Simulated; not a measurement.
# Geometry relaxation, with input and output: Cl

System: Cl (Cmce, 4 atoms in the cell).
Method: DFT, PBE, dispersion d3bj, plane waves, PAW, no spin polarisation.

The structure derives from an entry of the Crystallography Open Database. Figures and captions count atoms from 1; the log counts them from 0 in places.

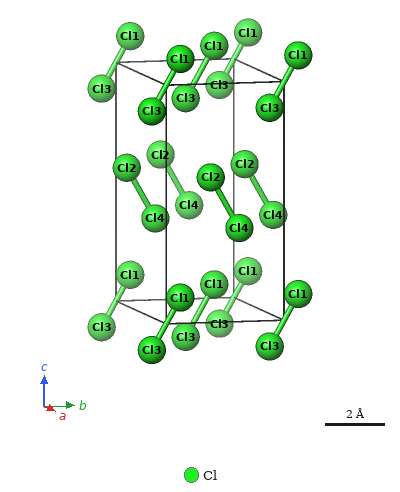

The structure as given in the input (ball-and-stick view of the cell 2 times as large as that of the calculation, set on its symmetry axes, seen slightly off an axis; atoms are numbered from 1 in the order of the input). Near neighbours in the crystal (not all of them lie inside the picture): Cl has 1 Cl at 2.06 Å.

## Input
```yaml
crystal:
  lattice:
    - [3.4425783348, -2.0956365584, 0.0]
    - [3.4425783348, 2.0956365584, 0.0]
    - [0.0, 0.0, 8.2702902717]
  atoms:
    - { symbol: Cl, position: [0.8787278472, 0.1212721528, 0.1080086182] }
    - { symbol: Cl, position: [0.6212721528, 0.3787278472, 0.6080086182] }
    - { symbol: Cl, position: [0.1212721528, 0.8787278472, 0.8919913818] }
    - { symbol: Cl, position: [0.3787278472, 0.6212721528, 0.3919913818] }
kpoints:
  mp_grid: { grid: [8, 8, 4] }
hamiltonian:
  xc: pbe
  dispersion: d3bj
scf:
  occupations: { method: gaussian, width: 0.02 }
output:
  forces: true
  eigenvalues: true
  stress: true
relax:
  adjacent_minimum: "off"
  f_tol: 0.01
  max_steps: 30
  cell: { stress_tol: 0.1, fix: [volume] }
accuracy: high
```

Machine: 1 thread of Arm Neoverse V2, 24 GiB of memory available, shared host.

Launch command:
```bash
dft run input.yaml --threads 1 --pin off --max-ram 2560MiB --backend cpu --events-out ev --progress --plain --runs-dir out
```

## The program's output
```
Engine: dft, aarch64-unknown-linux-gnu
Pseudopotentials: kind: paw
Pseudopotential: Cl, paw, valence charge 7, recommended cutoff 420 eV (normal), Cl.paw
Functional definition: PBE
  parameter kappa = 0.804
  parameter beta = 0.06672455060314922
  exchange = pbe_x(kappa = kappa, mu = beta*pi^2/3)
  correlation = pbe_c(beta = beta)
Crystal: 4 atoms, lattice volume = 119.330 Å³
Basis set: ecut = 420 eV, 2323 PW (Γ), exchange–correlation on 64×64×128 points (8 copies of the dense FFT grid, shifted against one another)
Bands: 18, of which v1, the nominal top of the filled ones, is band 14 counted from 1 (13 counted from 0)
Symmetry: 8 space group operations
Space group: Cmce (ITA 64), of the structure as read, at distance tolerance 4.9e-5 Å
k-points: 63 of 256
Non-local potential: Cl, projectors of the file, l = 0: 2, l = 1: 2, l = 2: 2
PAW form: soft (Blöchl's): semilocal exchange-correlation on the pseudo side does not see the compensation charge
PAW one-centre angular grid: Cl, 110 points (default); XC on 64 Gauss nodes
Initial density: superposition of atomic densities (neutral atoms: chi_scale 0, normalization atom), corrected by the library's trained network
Initial wavefunctions: pseudopotential atomic-orbital guess
Functional: x = pbe(κ = 0.804, μ = 0.2195149727645171), c = pbe(β = 0.06672455060314922)
SCF iter   1: F=—  HF=-4318.527075 eV  |F-HF|=—  |Δ(HF+E_count)|=         —  Δρ=1.42e-3  dr2=1.22e-3  ethr=1.77e-3  ⟨swp⟩=6.4  Hψ=6224  notcnv=0
preconditioner: auto → Resta (q_TF=auto, 2.143 Å⁻¹)  ε∞=3.6  [insulator: Δε(μ)=2.078 eV  Ē_g=11.178 eV  σ=0.020 eV  W_gap=1.00  n_scr=22 (ndim 8)  ℏωp=18.0 eV  f_vac=0.042  D(μ)=0.00/eV (n_scr^D=0)  ε∞_Penn≈3.6]
SCF iter   2: F=—  HF=-4318.528760 eV  |F-HF|=—  |Δ(HF+E_count)|=   1.68e-3  Δρ=8.53e-4  dr2=5.12e-4  ethr=4.36e-6  ⟨swp⟩=2.0  Hψ=2666  notcnv=0
SCF iter   3: F=—  HF=-4318.528727 eV  |F-HF|=—  |Δ(HF+E_count)|=   3.31e-5  Δρ=2.56e-4  dr2=7.30e-5  ethr=1.83e-6  ⟨swp⟩=2.0  Hψ=2141  notcnv=0
SCF iter   4: F=—  HF=-4318.528700 eV  |F-HF|=—  |Δ(HF+E_count)|=   2.65e-5  Δρ=9.49e-5  dr2=7.92e-6  ethr=2.61e-7  ⟨swp⟩=2.7  Hψ=2064  notcnv=0
SCF iter   5: F=—  HF=-4318.528702 eV  |F-HF|=—  |Δ(HF+E_count)|=   1.11e-6  Δρ=2.54e-5  dr2=7.00e-7  ethr=2.83e-8  ⟨swp⟩=2.0  Hψ=1932  notcnv=0
SCF iter   6: F=-4318.528702 eV  HF=-4318.528702 eV  |F-HF|=1.00e-8  |Δ(HF+E_count)|=   1.66e-7  Δρ=3.26e-6  dr2=1.19e-8  ethr=3.57e-10  ⟨swp⟩=3.5  Hψ=5057  notcnv=0
SCF 1 converged in 6 iterations: F = -4318.528702 eV  dr2 = 1.19e-8
  greatest PAW one-centre occupation: 0.914 electrons in one spin orbital (limit 2), on the Cl atom at site 3 (counted from 0), in its partial waves of l = 0
relax step   1: F+E_penalty+E_count = -4318.52870175 eV  Δ(F+E_penalty+E_count) = +0.000e0 eV  max|allowed force component| = 3.155e-1 eV/Å  Δτ_max = 0.0000 Å  P = -1.314 GPa  Ω = 119.330 Å³  fix = [volume]  reactions: volume -1.314 GPa  (6 SCF iters, dr2 threshold 1.00e-7 eV, accepted)
Basis set: ecut = 420 eV, 2315 PW (Γ), exchange–correlation on 64×64×128 points (8 copies of the dense FFT grid, shifted against one another)
Initial density: handed on by an earlier stage of this run
Initial wavefunctions: those handed on with the density
iter 1 solved again at ethr=5.46e-6 eV; its pass at ethr=3.10e-3 eV (dr2=1.53e-3 eV) is discarded
SCF iter   1: F=—  HF=-4318.539788 eV  |F-HF|=—  |Δ(HF+E_count)|=         —  Δρ=1.48e-3  dr2=1.46e-3  ethr=5.46e-6  ⟨swp⟩=2.0  Hψ=7754  notcnv=0
preconditioner: auto → Resta (q_TF=auto, 2.143 Å⁻¹)  ε∞=3.6  [insulator: Δε(μ)=2.201 eV  Ē_g=11.263 eV  σ=0.020 eV  W_gap=1.00  n_scr=22 (ndim 8)  ℏωp=18.0 eV  f_vac=0.048  D(μ)=0.00/eV (n_scr^D=0)  ε∞_Penn≈3.6]
SCF iter   2: F=—  HF=-4318.539400 eV  |F-HF|=—  |Δ(HF+E_count)|=   3.88e-4  Δρ=7.18e-4  dr2=3.26e-4  ethr=5.22e-6  ⟨swp⟩=2.0  Hψ=1790  notcnv=0
SCF iter   3: F=—  HF=-4318.539317 eV  |F-HF|=—  |Δ(HF+E_count)|=   8.34e-5  Δρ=8.91e-5  dr2=7.02e-6  ethr=1.16e-6  ⟨swp⟩=2.8  Hψ=2181  notcnv=0
SCF iter   4: F=—  HF=-4318.539319 eV  |F-HF|=—  |Δ(HF+E_count)|=   2.49e-6  Δρ=1.76e-5  dr2=5.81e-7  ethr=2.51e-8  ⟨swp⟩=2.0  Hψ=1890  notcnv=0
SCF iter   5: F=-4318.539320 eV  HF=-4318.539320 eV  |F-HF|=4.89e-8  |Δ(HF+E_count)|=   3.58e-7  Δρ=5.06e-6  dr2=3.47e-8  ethr=1.43e-9  ⟨swp⟩=5.2  Hψ=5156  notcnv=0
SCF 2 converged in 5 iterations: F = -4318.539320 eV  dr2 = 3.47e-8
relax step   2: F+E_penalty+E_count = -4318.53931957 eV  Δ(F+E_penalty+E_count) = -1.062e-2 eV  max|allowed force component| = 8.345e-2 eV/Å  Δτ_max = 0.0098 Å  P = -0.686 GPa  Ω = 119.330 Å³  energy of the carried Pulay correction = +3.692e-19 eV  fix = [volume]  reactions: volume -0.686 GPa  (5 SCF iters, dr2 threshold 4.00e-7 eV, accepted)
iter 1 solved again at ethr=8.23e-7 eV; its pass at ethr=3.10e-3 eV (dr2=2.30e-4 eV) is discarded
SCF iter   1: F=—  HF=-4318.540088 eV  |F-HF|=—  |Δ(HF+E_count)|=         —  Δρ=6.48e-4  dr2=2.26e-4  ethr=8.23e-7  ⟨swp⟩=2.0  Hψ=6935  notcnv=0
preconditioner: auto → Resta (q_TF=auto, 2.143 Å⁻¹)  ε∞=3.5  [insulator: Δε(μ)=2.242 eV  Ē_g=11.286 eV  σ=0.020 eV  W_gap=1.00  n_scr=22 (ndim 8)  ℏωp=18.0 eV  f_vac=0.051  D(μ)=0.00/eV (n_scr^D=0)  ε∞_Penn≈3.5]
SCF iter   2: F=—  HF=-4318.540030 eV  |F-HF|=—  |Δ(HF+E_count)|=   5.79e-5  Δρ=3.10e-4  dr2=4.76e-5  ethr=8.06e-7  ⟨swp⟩=2.0  Hψ=1766  notcnv=0
SCF iter   3: F=—  HF=-4318.540020 eV  |F-HF|=—  |Δ(HF+E_count)|=   9.80e-6  Δρ=4.11e-5  dr2=1.16e-6  ethr=1.70e-7  ⟨swp⟩=2.0  Hψ=2016  notcnv=0
SCF iter   4: F=-4318.540021 eV  HF=-4318.540021 eV  |F-HF|=5.73e-8  |Δ(HF+E_count)|=   4.09e-7  Δρ=7.55e-6  dr2=6.49e-8  ethr=1.43e-9  ⟨swp⟩=5.0  Hψ=5187  notcnv=0
SCF 3 converged in 4 iterations: F = -4318.540021 eV  dr2 = 6.49e-8
relax step   3: F+E_penalty+E_count = -4318.54002092 eV  Δ(F+E_penalty+E_count) = -7.014e-4 eV  max|allowed force component| = 5.231e-3 eV/Å  Δτ_max = 0.0043 Å  P = -0.488 GPa  Ω = 119.330 Å³  energy of the carried Pulay correction = -5.538e-19 eV  fix = [volume]  reactions: volume -0.488 GPa  (4 SCF iters, dr2 threshold 4.00e-7 eV, accepted)
Initial wavefunctions: pseudopotential atomic-orbital guess (no wavefunctions were taken with the density)
iter 1 solved again at ethr=6.33e-7 eV; its pass at ethr=3.10e-3 eV (dr2=1.77e-4 eV) is discarded
SCF iter   1: F=—  HF=-4318.540019 eV  |F-HF|=—  |Δ(HF+E_count)|=         —  Δρ=1.10e-5  dr2=6.82e-8  ethr=6.33e-7  ⟨swp⟩=3.0  Hψ=9625  notcnv=0
eigensolver tolerance schedule: the retry pair's looser diagonalisation over-reported the residual by 2598.63 of it (diagonalisation noise at 1.13 of the residual, at the tolerance the schedule requests for it); recorded, not acted on — ethr = c·dr2/N_el stays at c = 1.0e-1
preconditioner: auto → Resta (q_TF=auto, 2.143 Å⁻¹)  ε∞=3.5  [insulator: Δε(μ)=2.244 eV  Ē_g=11.284 eV  σ=0.020 eV  W_gap=1.00  n_scr=22 (ndim 8)  ℏωp=18.0 eV  f_vac=0.051  D(μ)=0.00/eV (n_scr^D=0)  ε∞_Penn≈3.5]
SCF iter   2: F=—  HF=-4318.540020 eV  |F-HF|=—  |Δ(HF+E_count)|=   1.08e-6  Δρ=6.18e-6  dr2=2.71e-8  ethr=2.44e-10  ⟨swp⟩=2.1  Hψ=1811  notcnv=0
SCF iter   3: F=—  HF=-4318.540021 eV  |F-HF|=—  |Δ(HF+E_count)|=   8.93e-7  Δρ=9.45e-7  dr2=1.56e-9  ethr=9.67e-11  ⟨swp⟩=2.1  Hψ=1827  notcnv=0
SCF iter   4: F=-4318.540021 eV  HF=-4318.540021 eV  |F-HF|=9.47e-9  |Δ(HF+E_count)|=   1.12e-9  Δρ=5.28e-7  dr2=1.29e-10  ethr=1.00e-12  ⟨swp⟩=3.3  Hψ=5196  notcnv=0
SCF 4 converged in 4 iterations: F = -4318.540021 eV  dr2 = 1.29e-10
relax step   4: F+E_penalty+E_count = -4318.54002134 eV  Δ(F+E_penalty+E_count) = -4.156e-7 eV  max|allowed force component| = 5.169e-3 eV/Å  Δτ_max = 0.0000 Å  P = -0.488 GPa  Ω = 119.330 Å³  fix = [volume]  reactions: volume -0.488 GPa  stress off target by 1.38e-2 GPa on what of the cell is left free  SCF on the basis re-selected at this cell (its energy is not comparable with the rows above)  (4 SCF iters)
```

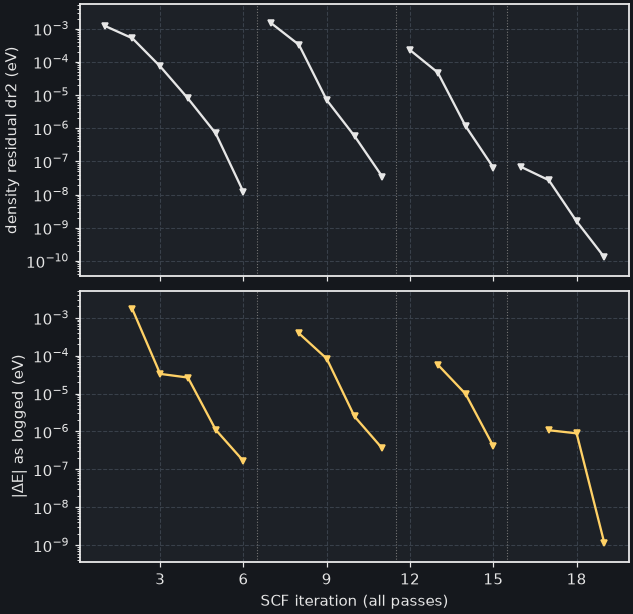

Convergence of the self-consistent field: density residual dr2 and size of the energy change against the SCF iteration. The dotted lines part the SCF passes of the relaxation: geometry steps, rejected trials and re-solves on a re-selected basis. The passes take 6, 5, 4 and 4 iterations.

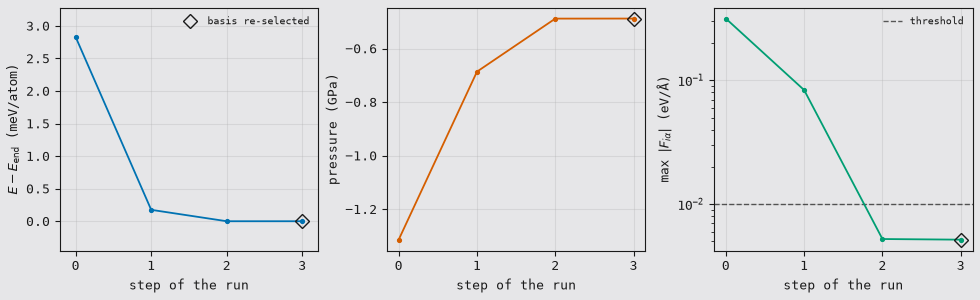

Progress of the relaxation, step by step (the first geometry is step 0 here and step 1 in the log).

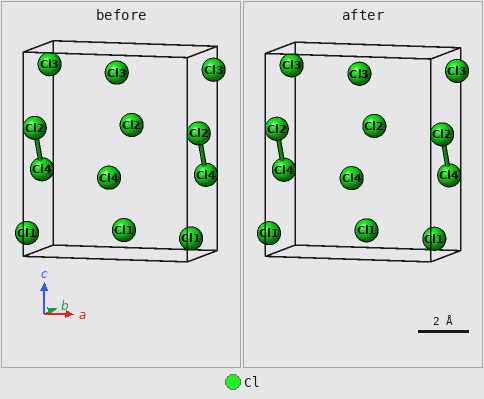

Before (left) and after (right) the relaxation, at one scale (ball-and-stick view of the cell 2 times as large as that of the calculation, set on its symmetry axes, seen slightly off an axis). Over 2 geometry steps the energy falls by 2.8 meV per atom. The largest force component goes from 0.32 to 0.0052 eV/Å. The pressure goes from −1.31 to −0.49 GPa. The largest moves relative to the cell, 0.009 Å, are those of Cl1, Cl2, Cl3 and Cl4. The drawn cell changes at constant volume: a 6.885 → 6.941 Å (+0.8 %), b 4.191 → 4.186 Å (−0.1 %), c 8.270 → 8.214 Å (−0.7 %). Among the contacts that change: Cl1–Cl3 2.056 → 2.029 Å. The space group stays Cmce (No. 64). A last SCF at the same geometry on a re-selected plane-wave basis shifts the energy by next to nothing (0.0 meV per atom). (Atoms are counted from 1 in the order of the input.)

```
basis re-selected at this cell: Δ(F+E_penalty+E_count) = -4.156e-7 eV, ΔP = +0.000 GPa vs the last step (what re-selecting the basis moved, of the pressure what is left beyond the Pulay correction that the steps carried, after the strain that the cell walked since its last selection, with what the two solves' SCF thresholds leave and, on support functions, any second-order correction that the steps lacked; it is no measure of the basis error at this ecutwfc). This SCF's stress stands 1.38e-2 GPa from its target on what of the cell is left free (relax.cell.stress_tol is 1.00e-1 GPa) and its largest allowed force component is 5.17e-3 eV/Å (relax.f_tol is 1.00e-2 eV/Å): within both
SCF converged after 4 iterations
Free energy (F): -4318.540021 eV
Harris-Foulkes:  -4318.540021 eV  (|F-HF|=9.47e-9)
Internal energy: -4318.540021 eV  (E = F + TS)
E sigma→0 (E₀):  -4318.540021 eV
Fermi energy:    1.390345 eV
--- Per-component energies (eV) ---
  E_band       = -154.776178
  E_kinetic    = 638.251570
  E_local      = -1154.947448  (includes V_loc(G=0)·N_el)
  E_nonlocal   = 114.657465
  E_hartree    = 357.959206
  E_xc         = -424.508234
  E_vxc        = -482.613258  (∫ρ·V_xc dr)
  E_paw        = -2635.733024  (= ΣΔE_a)
  E_vpaw       = 13.956546  (= ΣTr[D̂ρ^β])
  E_aug_tail   = 0.000369  (compensation charges beyond the density's cutoff)
  E_ewald      = -1213.642619
  E_disp       = -0.577307  (pairwise vdW)
  E_smearing   = -0.000000  (= −TS)
  E_closure    = 0.000000  (closes the sum)
  Σ components = -4318.540021   (vs F -4318.540021, Δ=0.00e0)
--- Forces (eV/Å), atoms counted from 1 ---
  atom   1  Cl     0.00000000     0.00467557     0.00516942
  atom   2  Cl     0.00000000    -0.00467557     0.00516942
  atom   3  Cl     0.00000000    -0.00467557    -0.00516942
  atom   4  Cl     0.00000000     0.00467557    -0.00516942
  max |Σ_I F_I| component: 6.94e-18 eV/Å
--- Stress (GPa, compression-positive) ---
       -0.484371       0.000000       0.000000
        0.000000      -0.501911      -0.000000
        0.000000      -0.000000      -0.478008
  P = ⅓ Tr σ = -0.4881 GPa (-4.881 kbar)
--- Band table (eV; the first three rows and the last of 63) ---
  k-point 0: bands = ["-16.3335", "-16.0469", "-12.5831", "-11.8020", "-5.2565", "-4.0745", "-2.3716", "-2.2283", "-2.2143", "-2.0367", "-0.6126", "-0.0198", "0.0343", "0.2685", "2.5122", "3.3210", "6.8540", "7.3524"]
  k-point 1: bands = ["-16.2960", "-16.0941", "-12.4704", "-11.9200", "-5.1019", "-4.2845", "-2.2980", "-2.1904", "-2.1519", "-2.0651", "-0.6024", "-0.1548", "0.0711", "0.2364", "2.6018", "3.1658", "7.0275", "7.4237"]
  k-point 2: bands = ["-16.1999", "-16.1999", "-12.1979", "-12.1979", "-4.7163", "-4.7163", "-2.1575", "-2.1575", "-2.1300", "-2.1300", "-0.4380", "-0.4380", "0.1561", "0.1561", "2.8529", "2.8529", "7.3390", "7.3390"]
  k-point 62: bands = ["-16.0869", "-16.0869", "-12.1240", "-12.1240", "-4.6789", "-4.6789", "-3.2256", "-3.2256", "-2.3364", "-2.3364", "-0.4975", "-0.4975", "-0.3265", "-0.3265", "2.8479", "2.8479", "9.2572", "9.2572"]
--- Relaxed structure (3 steps of the walk, 3 accepted, 1 SCFs on fresh bases) ---
  F+E_penalty+E_count = -4318.54002134 eV   max|allowed force component| = 5.169e-3 eV/Å   (the final SCF, on the basis selected at the relaxed cell)
  cell:  # Å, volume = 119.3302 Å³
    - [3.4705914184318916, -2.0930367941825176, 9.443969222365794e-19]
    - [3.4705914184318916, 2.0930367941825176, -9.443969222365632e-19]
    - [1.9411643502031826e-32, -3.726999630393801e-18, 8.213725760105625]
  atoms:
    - { symbol: Cl, position: [0.8806826709491815, 0.11931732905081843, 0.10748862622496477] }
    - { symbol: Cl, position: [0.6193173290508184, 0.3806826709491816, 0.6074886262249648] }
    - { symbol: Cl, position: [0.11931732905081843, 0.8806826709491815, 0.8925113737750352] }
    - { symbol: Cl, position: [0.3806826709491816, 0.6193173290508184, 0.39251137377503525] }
```

## Trajectory as extended XYZ (Å, eV, eV/Å), 4 frames, from step=1 to step=4
```
4
Lattice="3.4426 -2.0956 0.0000 3.4426 2.0956 0.0000 0.0000 0.0000 8.2703" Properties=species:S:1:pos:R:3:forces:R:3 step=1 energy=-4318.52870 pressure_GPa=-1.31
Cl    3.4426   -1.5874    0.8933    0.0000  -0.1963  -0.3155
Cl    3.4426   -0.5083    5.0284    0.0000   0.1963  -0.3155
Cl    3.4426    1.5874    7.3770    0.0000   0.1963   0.3155
Cl    3.4426    0.5083    3.2419    0.0000  -0.1963   0.3155
4
Lattice="3.4637 -2.0963 0.0000 3.4637 2.0963 0.0000 0.0000 0.0000 8.2173" Properties=species:S:1:pos:R:3:forces:R:3 step=2 energy=-4318.53932 pressure_GPa=-0.69
Cl    3.4637   -1.5977    0.8872    0.0000  -0.0400  -0.0834
Cl    3.4637   -0.4986    4.9959    0.0000   0.0400  -0.0834
Cl    3.4637    1.5977    7.3301    0.0000   0.0400   0.0834
Cl    3.4637    0.4986    3.2214    0.0000  -0.0400   0.0834
4
Lattice="3.4706 -2.0930 0.0000 3.4706 2.0930 0.0000 0.0000 0.0000 8.2137" Properties=species:S:1:pos:R:3:forces:R:3 step=3 energy=-4318.54002 pressure_GPa=-0.49
Cl    3.4706   -1.5936    0.8829    0.0000   0.0046   0.0052
Cl    3.4706   -0.4995    4.9897    0.0000  -0.0046   0.0052
Cl    3.4706    1.5936    7.3308    0.0000  -0.0046  -0.0052
Cl    3.4706    0.4995    3.2240    0.0000   0.0046  -0.0052
4
Lattice="3.4706 -2.0930 0.0000 3.4706 2.0930 0.0000 0.0000 0.0000 8.2137" Properties=species:S:1:pos:R:3:forces:R:3 step=4 energy=-4318.54002 pressure_GPa=-0.49
Cl    3.4706   -1.5936    0.8829    0.0000   0.0047   0.0052
Cl    3.4706   -0.4995    4.9897    0.0000  -0.0047   0.0052
Cl    3.4706    1.5936    7.3308    0.0000  -0.0047  -0.0052
Cl    3.4706    0.4995    3.2240    0.0000   0.0047  -0.0052
```

## Key numbers

```tsv
quantity	value
outcome	converged
space group (tolerance 0.01 Å)	Cmce (64)
electrons treated	28
free energy	−4318.5400 eV
Fermi energy	1.390 eV
gap on the k-point mesh	2.24 eV
pressure	−0.49 GPa
final volume	119.33 Å³
largest force (length of the vector) at the end	0.007 eV/Å
final cell	a = 4.053 Å, b = 4.053 Å, c = 8.214 Å, α = 90.00°, β = 90.00°, γ = 62.19°
wall time	21 s
peak memory	0.42 GiB
```

## Notes

Settings chosen away from the usual ones: accuracy set to high; basis.ecutwfc removed.
